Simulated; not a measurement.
# What CsPbCl3 (Pm-3m) distorts into, part 2 of 2

Which phase does CsPbCl3 (Pm-3m) fall into along its unstable mode, and how much energy does it gain?

DFT PBEsol, scalar-relativistic, plane waves, PAW; PAW set soft_1.

So far, highest frequency on the path or at a solved wavevector (cm⁻¹): step 2 (phonons on a q mesh) 263. Also lowest frequency on the path (cm⁻¹): step 2 -47.9.

### Step 6. Relaxation from the frozen mode

Starting from the lowest point found, all atoms and the cell are let go, so that strain and other modes of the same symmetry can join in.

Contents of input.yaml:

```yaml
crystal:
  lattice:
    - [5.6186639858, 5.6186639858, 0.0]
    - [5.6186639858, 0.0, 5.6186639858]
    - [5.6186639858, 0.0, -5.6186639858]
  atoms:
    - { symbol: Cs, position: [0.0, 0.0, 0.0] }
    - { symbol: Cs, position: [0.0, 0.5, 0.5] }
    - { symbol: Pb, position: [0.5, 0.25, 0.75] }
    - { symbol: Pb, position: [0.5, 0.75, 0.25] }
    - { symbol: Cl, position: [0.5566323333, 0.0, 0.0] }
    - { symbol: Cl, position: [0.4433676667, 0.5, 0.5] }
    - { symbol: Cl, position: [0.5566323333, -0.0566323333, 0.5] }
    - { symbol: Cl, position: [0.4433676667, 0.5566323333, 0.0] }
    - { symbol: Cl, position: [0.0, 0.4433676667, 0.0] }
    - { symbol: Cl, position: [0.0, 0.0566323333, 0.5] }
kpoints:
  mp_grid: { grid: [6, 6, 6] }
hamiltonian:
  xc: pbesol
  pseudopotentials: { kind: paw, paw: { folder: soft_1 }, xc_functional: pbe }
scf:
  occupations: { method: fixed }
output:
  forces: true
  stress: true
  eigenvalues: true
  write_density: true
  write_potential: true
  elf: true
  volumetric_format: npy
relax:
  adjacent_minimum: "off"
  f_tol: 0.002
  max_steps: 120
  cell: { stress_tol: 0.03 }
```

Command:

```
$ dft run input.yaml --threads 4 --pin off --max-ram 10240MiB --backend cpu --events-out ev --progress --plain --runs-dir out
```

Numbers of over 12 decimals in the logs are rounded to 6 here.

The log of the run:

```text
[...]
Crystal: 10 atoms, lattice volume = 354.756 Å³
Basis set: ecut = 420 eV, 6879 PW (Γ), exchange–correlation on 108×108×108 points (8 copies of the dense FFT grid, shifted against one another)
Bands: 54, of which v1, the nominal top of the filled ones, is band 44 counted from 1 (43 counted from 0)
Symmetry: 12 space group operations
[...]
k-points: 32 of 216
[...]
SCF iter   1: F=—  HF=-41068.480341 eV  |F-HF|=—  |Δ(HF+E_count)|=         —  Δρ=2.46e-2  dr2=5.02e0  ethr=3.10e-3  ⟨swp⟩=6.2  Hψ=6647  notcnv=0  defer=219
[...]
SCF iter   8: F=-41066.066252 eV  HF=-41066.066252 eV  |F-HF|=9.89e-9  |Δ(HF+E_count)|=   6.08e-8  Δρ=1.68e-6  dr2=1.15e-8  ethr=1.14e-10  ⟨swp⟩=23.6  Hψ=18005  notcnv=0
SCF 1 converged in 8 iterations: F = -41066.066252 eV  dr2 = 1.15e-8
[...]
relax step   1: F+E_penalty+E_count = -41066.06625238 eV  Δ(F+E_penalty+E_count) = +0.000e0 eV  max|allowed force component| = 1.091e-2 eV/Å  Δτ_max = 0.0000 Å  P = -0.410 GPa  Ω = 354.756 Å³  (8 SCF iters, dr2 threshold 1.00e-7 eV, accepted)
Crystal: 10 atoms, lattice volume = 350.554 Å³
Basis set: ecut = 420 eV, 6855 PW (Γ), exchange–correlation on 108×108×108 points (8 copies of the dense FFT grid, shifted against one another)
[...]
iter 1 solved again at ethr=1.17e-6 eV; its pass at ethr=3.10e-3 eV (dr2=1.03e-3 eV) is discarded
[...]
SCF iter   5: F=-41066.077441 eV  HF=-41066.077441 eV  |F-HF|=6.30e-8  |Δ(HF+E_count)|=   8.43e-7  Δρ=3.10e-6  dr2=2.86e-8  ethr=9.84e-10  ⟨swp⟩=21.7  Hψ=17795  notcnv=0
SCF 2 converged in 5 iterations: F = -41066.077441 eV  dr2 = 2.86e-8
relax step   2: F+E_penalty+E_count = -41066.07744077 eV  Δ(F+E_penalty+E_count) = -1.119e-2 eV  max|allowed force component| = 1.322e-2 eV/Å  Δτ_max = 0.0106 Å  P = -0.146 GPa  Ω = 350.554 Å³  energy of the carried Pulay correction = +1.989e-4 eV  (5 SCF iters, dr2 threshold 8.66e-7 eV, accepted)
Crystal: 10 atoms, lattice volume = 346.020 Å³
Basis set: ecut = 420 eV, 6741 PW (Γ), exchange–correlation on 108×108×108 points (8 copies of the dense FFT grid, shifted against one another)
[...]
SCF iter   6: F=-41066.086663 eV  HF=-41066.086663 eV  |F-HF|=9.09e-10  |Δ(HF+E_count)|=   5.13e-7  Δρ=2.82e-6  dr2=2.62e-8  ethr=2.66e-10  ⟨swp⟩=22.0  Hψ=17691  notcnv=0
the search or the solves at the SCF's close seem to have found levels that the self-consistency loop had missed (the run counts 1). By its estimate they hold under 1e-12 electrons; where the run keeps them, the occupations were computed again with them
SCF 3 converged in 6 iterations: F = -41066.086663 eV  dr2 = 2.62e-8
[...]
relax step   3: F+E_penalty+E_count = -41066.08666251 eV  Δ(F+E_penalty+E_count) = -9.222e-3 eV  max|allowed force component| = 7.610e-3 eV/Å  Δτ_max = 0.0382 Å  P = +0.090 GPa  Ω = 346.020 Å³  energy of the carried Pulay correction = +4.181e-4 eV  (6 SCF iters, dr2 threshold 2.34e-7 eV, accepted)
[...]
relax step   4: F+E_penalty+E_count = -41066.08863896 eV  Δ(F+E_penalty+E_count) = -1.976e-3 eV  max|allowed force component| = 5.649e-3 eV/Å  Δτ_max = 0.0129 Å  P = +0.034 GPa  Ω = 346.007 Å³  energy of the carried Pulay correction = +4.187e-4 eV  (5 SCF iters, dr2 threshold 4.65e-8 eV, accepted)
[...]
relax step   5: F+E_penalty+E_count = -41066.08892814 eV  Δ(F+E_penalty+E_count) = -2.892e-4 eV  max|allowed force component| = 2.775e-4 eV/Å  Δτ_max = 0.0108 Å  P = -0.003 GPa  Ω = 346.220 Å³  energy of the carried Pulay correction = +4.083e-4 eV  (6 SCF iters, dr2 threshold 2.97e-9 eV, accepted)
[...]
SCF iter   4: F=-41066.088565 eV  HF=-41066.088565 eV  |F-HF|=1.09e-10  |Δ(HF+E_count)|=   2.49e-8  Δρ=1.10e-7  dr2=1.48e-11  ethr=1.00e-12  ⟨swp⟩=19.7  Hψ=16298  notcnv=0
SCF 6 converged in 4 iterations: F = -41066.088565 eV  dr2 = 1.48e-11
relax step   6: F+E_penalty+E_count = -41066.08856465 eV  Δ(F+E_penalty+E_count) = +3.635e-4 eV  max|allowed force component| = 2.792e-4 eV/Å  Δτ_max = 0.0000 Å  P = -0.003 GPa  Ω = 346.220 Å³  stress off target by 7.25e-3 GPa  SCF on the basis re-selected at this cell (its energy is not comparable with the rows above)  (4 SCF iters)
basis re-selected at this cell: Δ(F+E_penalty+E_count) = +3.635e-4 eV, ΔP = -0.000 GPa vs the last step (what re-selecting the basis moved, of the pressure what is left beyond the Pulay correction that the steps carried, after the strain that the cell walked since its last selection, with what the two solves' SCF thresholds leave and, on support functions, any second-order correction that the steps lacked; it is no m [...]
SCF converged after 4 iterations
Free energy (F): -41066.088565 eV
[...]
Internal energy: -41066.088565 eV  (E = F + TS)
E sigma→0 (E₀):  -41066.088565 eV
Fermi energy:    3.778229 eV
[...]
--- Forces (eV/Å), atoms counted from 1 ---
  atom   1  Cs     0.00000000     0.00000000     0.00000000
  atom   2  Cs    -0.00000000    -0.00000000    -0.00000000
  atom   3  Pb    -0.00000000     0.00000000    -0.00000000
  atom   4  Pb     0.00000000     0.00000000     0.00000000
  atom   5  Cl     0.00027923     0.00027923    -0.00000000
  atom   6  Cl    -0.00027923    -0.00027923     0.00000000
  atom   7  Cl     0.00000000     0.00027923    -0.00027923
  atom   8  Cl    -0.00000000    -0.00027923     0.00027923
  atom   9  Cl    -0.00027923    -0.00000000    -0.00027923
  atom  10  Cl     0.00027923     0.00000000     0.00027923
  max |Σ_I F_I| component: 7.05e-19 eV/Å
--- Stress (GPa, compression-positive) ---
       -0.003402       0.001925       0.001925
        0.001925      -0.003402      -0.001925
        0.001925      -0.001925      -0.003402
  P = ⅓ Tr σ = -0.0034 GPa (-0.034 kbar)
--- Band table (eV; the first three rows and the last of 32) ---
  k-point 0: bands = [... 40 lower, 1.8326, 1.8326, 1.9077, 3.7782, 5.8969, 6.0328, 6.0328, 7.6612, ... 6 higher]
  k-point 1: bands = [... 40 lower, 1.7671, 1.7671, 1.9268, 3.4440, 6.2387, 6.3006, 6.3006, 7.8353, ... 6 higher]
  k-point 2: bands = [... 40 lower, 1.6603, 1.6603, 1.9790, 2.7883, 6.9497, 6.9807, 6.9807, 8.0527, ... 6 higher]
  k-point 31: bands = [... 40 lower, 1.7377, 1.7377, 2.4200, 2.4200, 6.7895, 6.7895, 7.8150, 7.8150, ... 6 higher]
--- Relaxed structure (5 steps of the walk, 5 accepted, 1 SCFs on fresh bases) ---
  F+E_penalty+E_count = -41066.08856465 eV   max|allowed force component| = 2.792e-4 eV/Å   (the final SCF, on the basis selected at the relaxed cell)
  cell:  # Å, volume = 346.2201 Å³
    - [5.643841, 5.643841, 0.0]
    - [5.643841, 0.0, 5.643841]
    - [5.504389, 0.139452, -5.504389]
  atoms:
    - { symbol: Cs, position: [1.3893437410787158e-19, 0, -1.0034149241124056e-19] }
    - { symbol: Cs, position: [4.87890977618477e-19, 0.5, 0.500000] }
    - { symbol: Pb, position: [0.5, 0.250000, 0.750000] }
    - { symbol: Pb, position: [0.500000, 0.75, 0.250000] }
    - { symbol: Cl, position: [0.565769, -2.6946139284295393e-19, 2.834697129930452e-19] }
    - { symbol: Cl, position: [0.434231, 0.500000, 0.500000] }
    - { symbol: Cl, position: [0.565769, -0.065769, 0.5] }
    - { symbol: Cl, position: [0.434231, 0.565769, 0.0] }
    - { symbol: Cl, position: [8.673617379884035e-19, 0.434231, 0.0] }
    - { symbol: Cl, position: [8.673617379884035e-19, 0.065769, 0.5] }
```

Wall time 77 s (4 threads of Arm Neoverse V1, shared host); peak memory 1.1 GiB.

The steps of the relaxation:

```
step  energy less that of the first step (eV)  largest force component (eV/Å)  pressure (GPa)  volume (Å³)
   1                                   0.0000                          0.0109           -0.41       354.76
   2                                  -0.0112                          0.0132           -0.15       350.55
   3                                  -0.0204                          0.0076            0.09       346.02
   4                                  -0.0224                          0.0056            0.03       346.01
   5                                  -0.0227                          0.0003            0.00       346.22
  6*                                  -0.0223                          0.0003            0.00       346.22
```

Relaxation steps marked * repeat the geometry before them on a plane-wave basis chosen anew for their cell, so energy and pressure can jump there.

Forces are held to the 12 operations that the run works with; a distortion that breaks them can't arise in this run.

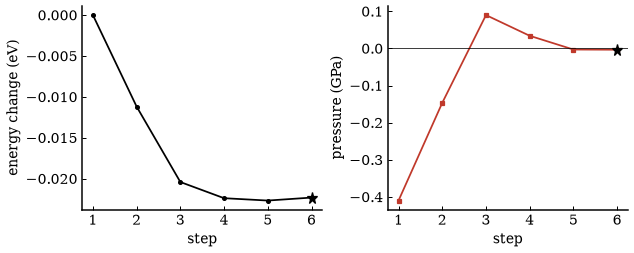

Energy and pressure along the relaxation. Stars mark steps on a basis chosen anew.

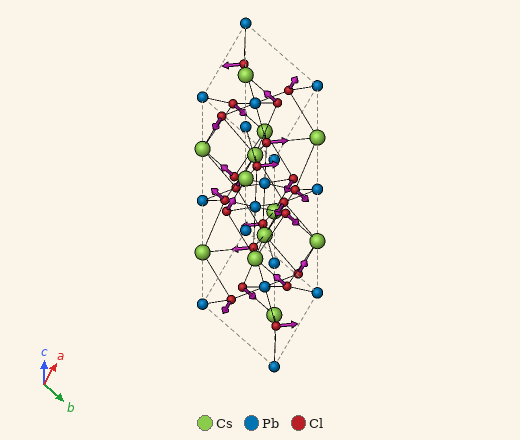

Displacements in the relaxation, exaggerated, measured against the changing cell; the longest in the cell stands for 0.07 Å. Bonds to atoms that aren't drawn are left out. Some periodic images of atoms are drawn too.

```
conventional cell, symmetrised  before   after  change
                         a (Å)   7.946   7.982  +0.4 %
                         b (Å)   7.946   7.982  +0.4 %
                         c (Å)  19.464  18.826  -3.3 %
              volume (Å³/atom)   35.48   34.62  -2.4 %
```

The atoms that moved most (Å, as changes of fractional coordinates times the final cell):

```
atom      dx      dy      dz  length
 Cl7   0.000   0.052  -0.052   0.073
Cl10   0.052   0.000   0.052   0.073
 Cl5   0.052   0.052   0.000   0.073
 Cl9  -0.052   0.000  -0.052   0.073
 Cl8   0.000  -0.052   0.052   0.073
 Cl6  -0.052  -0.052   0.000   0.073
```

Final coordinates:

```cif
data_structure
_symmetry_space_group_name_H-M 'P 1'
_symmetry_Int_Tables_number 1
_cell_length_a 7.9816
_cell_length_b 7.9816
_cell_length_c 7.7856
_cell_angle_alpha 90.000
_cell_angle_beta 59.164
_cell_angle_gamma 60.000
_cell_volume 346.22
loop_
_atom_site_label
_atom_site_type_symbol
_atom_site_fract_x
_atom_site_fract_y
_atom_site_fract_z
_atom_site_occupancy
Cs1 Cs 0.00000 0.00000 0.00000 1
Cs2 Cs 0.00000 0.50000 0.50000 1
Pb3 Pb 0.50000 0.25000 0.75000 1
Pb4 Pb 0.50000 0.75000 0.25000 1
Cl5 Cl 0.56577 0.00000 0.00000 1
Cl6 Cl 0.43423 0.50000 0.50000 1
Cl7 Cl 0.56577 0.93423 0.50000 1
Cl8 Cl 0.43423 0.56577 0.00000 1
Cl9 Cl 0.00000 0.43423 0.00000 1
Cl10 Cl 0.00000 0.06577 0.50000 1
```

Numbers from this step:

- pressure: -0.003402 GPa
- gap on the k-mesh: 2.119 eV
- volume per atom: 34.62 Å³

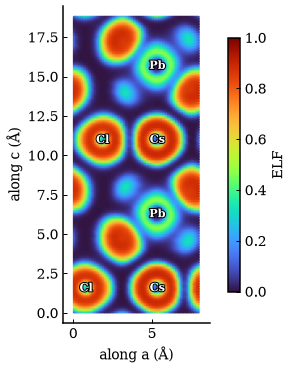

ELF in the ac plane of the conventional cell at fractional y = 0.333, with atoms of Cs and Pb and Cl within 0.2 Å of it. It is the smooth field of the valence electrons, not physical close to the nuclei.

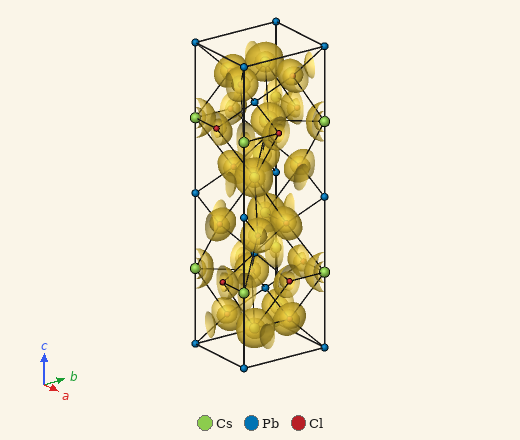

Surface of ELF = 0.82. Bonds to atoms that aren't drawn are left out.

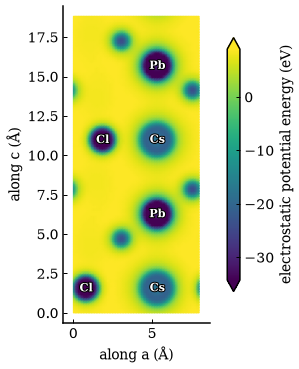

Electrostatic potential energy in the ac plane of the conventional cell at fractional y = 0.333, with atoms of Cs and Pb and Cl within 0.2 Å of it. With pseudopotentials it is smooth inside the atoms' cores, unlike the true potential.

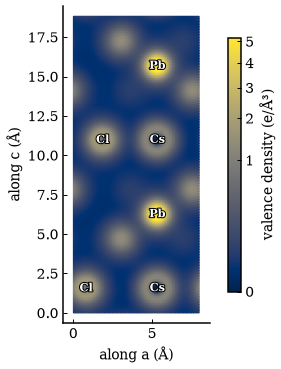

Valence density in the ac plane of the conventional cell at fractional y = 0.333, with atoms of Cs and Pb and Cl within 0.2 Å of it. It is the smooth field of the valence electrons, not physical close to the nuclei. The colour scale is stretched toward low values.

The distorted start has space group R-3c; the relaxation ends in R-3c.

### Step 7. The new phase in its own primitive cell

The relaxed structure is symmetrised, reduced to its primitive cell and relaxed tightly, as its phonons need.

Contents of input.yaml:

```yaml
crystal:
  lattice:
    - [3.9907984335, 2.3040885499, 6.275408913]
    - [-3.9907984335, 2.3040885499, 6.275408913]
    - [0.0, -4.6081770997, 6.275408913]
  atoms:
    - { symbol: Cs, position: [0.75, 0.75, 0.75] }
    - { symbol: Cs, position: [0.25, 0.25, 0.25] }
    - { symbol: Pb, position: [0.5, 0.5, 0.5] }
    - { symbol: Pb, position: [0.0, 0.0, 0.0] }
    - { symbol: Cl, position: [0.3157690529, 0.75, 0.1842309471] }
    - { symbol: Cl, position: [0.6842309471, 0.25, 0.8157690529] }
    - { symbol: Cl, position: [0.25, 0.8157690529, 0.6842309471] }
    - { symbol: Cl, position: [0.75, 0.1842309471, 0.3157690529] }
    - { symbol: Cl, position: [0.1842309471, 0.3157690529, 0.75] }
    - { symbol: Cl, position: [0.8157690529, 0.6842309471, 0.25] }
kpoints:
  mp_grid: { grid: [6, 6, 6] }
hamiltonian:
  xc: pbesol
  pseudopotentials: { kind: paw, paw: { folder: soft_1 }, xc_functional: pbe }
scf:
  occupations: { method: fixed }
output:
  forces: true
  stress: true
  eigenvalues: true
relax:
  adjacent_minimum: "off"
  f_tol: 0.001
  max_steps: 60
  cell: { stress_tol: 0.01 }
```

The log of the run:

```text
[...]
Crystal: 10 atoms, lattice volume = 346.220 Å³
Basis set: ecut = 420 eV, 6735 PW (Γ), exchange–correlation on 108×108×108 points (8 copies of the dense FFT grid, shifted against one another)
Bands: 54, of which v1, the nominal top of the filled ones, is band 44 counted from 1 (43 counted from 0)
Symmetry: 12 space group operations
[...]
k-points: 32 of 216
[...]
- { symbol: Pb, position: [0.5, 0.5, 0.500000] }
    - { symbol: Pb, position: [0.0, 0.0, 0.0] }
    - { symbol: Cl, position: [0.315769, 0.75, 0.184231] }
    - { symbol: Cl, position: [0.6842309471, 0.25, 0.815769] }
    - { symbol: Cl, position: [0.25, 0.8157690529, 0.6842309471] }
    - { symbol: Cl, position: [0.75, 0.184231, 0.315769] }
    - { symbol: Cl, position: [0.184231, 0.3157690529, 0.750000] }
    - { symbol: Cl, position: [0.8157690529, 0.6842309471, 0.250000] }
[key lines of the parts left out:]
SCF converged after 6 iterations
Free energy (F): -41066.088565 eV
Fermi energy:    3.778229 eV
P = ⅓ Tr σ = -0.0034 GPa (-0.034 kbar)
```

Run time: 26 s. Hardware: 4 threads; peak memory 1 GiB; 1.7 min of CPU time.

Little changed from the start: no atom moved by 0.005 Å and no cell edge by 0.1 %.

This step gave:

```yaml
direct_gap_on_mesh: 2.119 eV
```

The largest force component left is 0.39 meV/Å and the pressure is -0.003 GPa, within the tolerances set. The cell now holds 34.62 Å³/atom.

### Step 8. Outcome

```yaml
unstable_mode_of_the_parent: q = (-0.5, -0.5, -0.5), 48i cm⁻¹
depth_at_the_lowest_point_sampled: 10.2 meV/atom
largest_atomic_shift_at_that_point: 0.45 Å
space_group_reached_within_0p01_a: R-3c
energy_gained_over_the_parent_first_relaxation_on_the_mesh_of_the_frozen_mode: 12.4 meV/atom
volume_per_atom_phase_reached: 34.6 Å³
gap_on_the_k_mesh_phase_reached: 2.12 eV
```

Along this mode the structure falls into R-3c, 12.4 meV/atom below the parent. At the parent's cell the well is 10.16 meV/atom deep on the steps tried, with its lowest point at a shift of 0.45 Å. Relaxing atoms and cell changes the gain by +2.23 meV/atom against the lowest step (energies at zero smearing). The modes of the phase reached were not computed on this path. Of the 4 patterns followed to their end from this parent, this one ends 2.12 meV/atom above the lowest, I4/mcm. Each path keeps the symmetry of its pattern, so a lower phase may lie along a pattern not tried. Spin-orbit coupling is left out, which can matter for the heavy elements here. The PAW files were made for PBE and serve the other functionals too.

[Logs are printed without paths, hosts, clocks, repeated set-up lines and the standing remarks that a program may print on its own settings, such as how far it seeks lower states.]

[Hosts, paths, dates, database ids (printed as entryN), source tags and the programs' standing remarks are cut or masked in the printed files.]
